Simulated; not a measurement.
# How the atoms sit in EuS

EuS, cubic, space group Fm3̄m (No. 225); a = 5.728 Å. The picture shows the structure after relaxing cell and atoms with PBEsol.

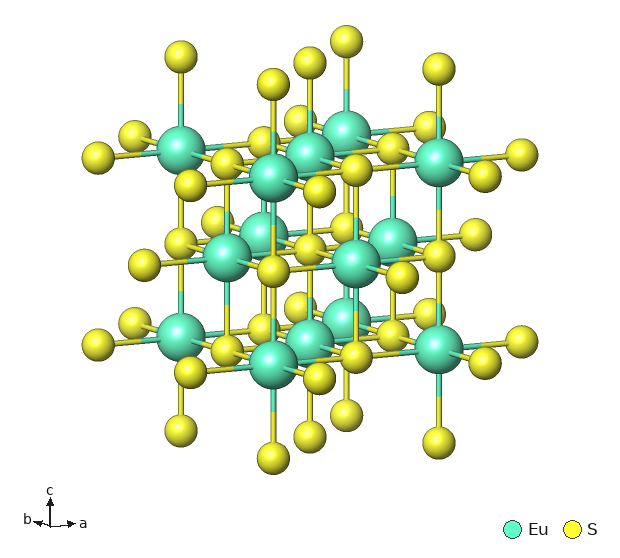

Atoms beyond the cell are drawn where they complete the neighbours of those inside.

## Exercises

1. How many S atoms surround each Eu, and how are they arranged?
2. And seen from S: to which atoms is it bound?
3. Which formula do these two numbers give?

## Answers

1. Six S, at the corners of a regular octahedron, 2.86 Å away.
2. To six Eu.
3. Each Eu has 6 bonds to S and each S has 6 to Eu, so there is 6/6 = 1 S for each Eu: EuS.

Run time: 16 s on 4 threads of Arm Neoverse V2, shared host (cell relaxation, PBEsol, spin-polarised, EuS, 2 atoms, k-mesh 14×14×14, cutoff 420 eV).
